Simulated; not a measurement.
# Ta interstitial in LiTaF₆: how the atoms around it move

A Ta interstitial in LiTaF₆, a crystal with space group R3̄: charge state +3, in a supercell of 65 atoms. The atoms were relaxed with PBEsol.

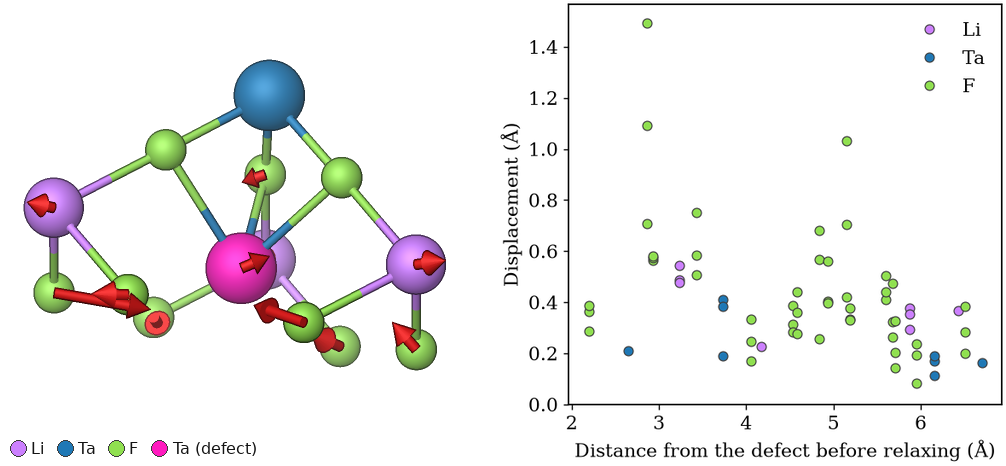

Left: the surroundings of the defect before relaxing, with arrows that show the displacements. Right: how far each other atom moves.

The nearest neighbours of the Ta atom are three F. Their distance from it shrinks from 2.19 to 2.06 Å on average. Most of their motion is sideways. Four F from farther out come as near as that, 2.01–2.12 Å away. Ta itself leaves the site's centre by 0.48 Å. The largest displacement of another atom is 1.49 Å; beyond 5.6 Å, half the shortest distance between a defect and its periodic image, no atom moves by more than 0.51 Å.

Cost of the run (relaxation of atoms, PBEsol, Li8Ta9F48, 65 atoms, charge +3, k-mesh 1×1×1, cutoff 420 eV): 7 min of wall time on 4 threads of Arm Neoverse V1, shared host.
